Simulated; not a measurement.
# Reflectivity of TaC

TaC in the cubic space group Fm3̄m; a = 4.446 Å. The program computed the response with LDA, for independent particles, on a mesh of 14 × 14 × 14 k-points. The carriers enter as a Drude term with a damping of 0.03 eV, which is set by hand.

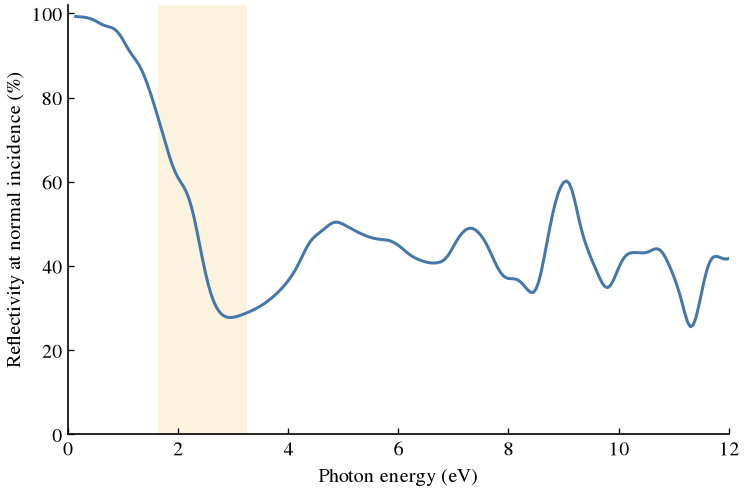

At 0.5 eV the metal reflects 98 % of the light. Within the visible range (shaded) the value runs between 28 and 75 %. Reflectivity falls under one half at 2.4 eV. The carriers alone would have a plasma energy of 8.2 eV; transitions between bands shape the curve as well.

Local fields are left out. Spin–orbit coupling, sizeable for Ta, isn't included.

Cost of the run (SCF and optical response, LDA, TaC, 2 atoms, k-mesh 11×11×11, cutoff 420 eV, dense mesh 14×14×14): 4.2 s of wall time on 4 threads of Intel Xeon Platinum 8559C (Emerald Rapids), shared host.
